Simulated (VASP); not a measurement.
# Excitons in the absorption of MgO

Periclase (MgO), cubic, space group Fm3̄m (No. 225); a = 4.217 Å. VASP solved the Bethe–Salpeter equation on G₀W₀ levels that start from PBE, with 3 filled and 4 empty bands. The dashed curve leaves the interaction of electron and hole out. All lines were widened by a Gaussian of 0.65 eV.

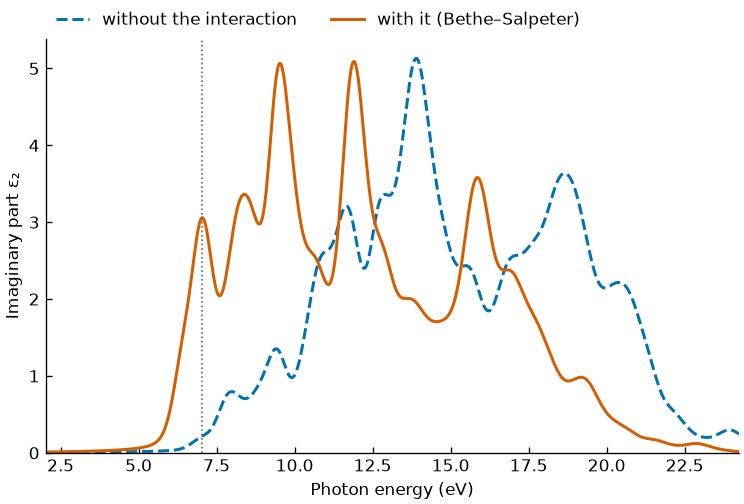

The dotted line marks the smallest vertical gap on the mesh, 7.02 eV. The run's lowest bright exciton lies at 6.44 eV, 0.58 eV below that gap: an electron and a hole bound to each other. The wide lines of the plot merge it with its neighbours. The interaction adds strength to the first part of the spectrum.

On a mesh of 10 × 10 × 10 k-points a binding energy isn't settled, but the trend is clear. Only the bands nearest the gap take part, so both curves lack strength, most of all at high energy.

Values given without a source come from calculations.

Measured cost of this study's runs, whether or not they are used above (VASP, PBE, MgO, 2 atoms, k-mesh 10×10×10, cutoff 440 eV), all on 8 MPI ranks of Intel Xeon 6975P-C (Granite Rapids), shared host:

| run | bands | screening cutoff | runs | wall time |
| --- | --- | --- | --- | --- |
| SCF and bands | – | – | 1 | 3 s |
| empty bands | – | – | 1 | 4 s |
| ALGO = BSE | 48 | 100 eV | 2 | 3.9 to 5.5 min each |

Each time is that of one step. Some steps read the files of earlier runs, which need not all be listed here.
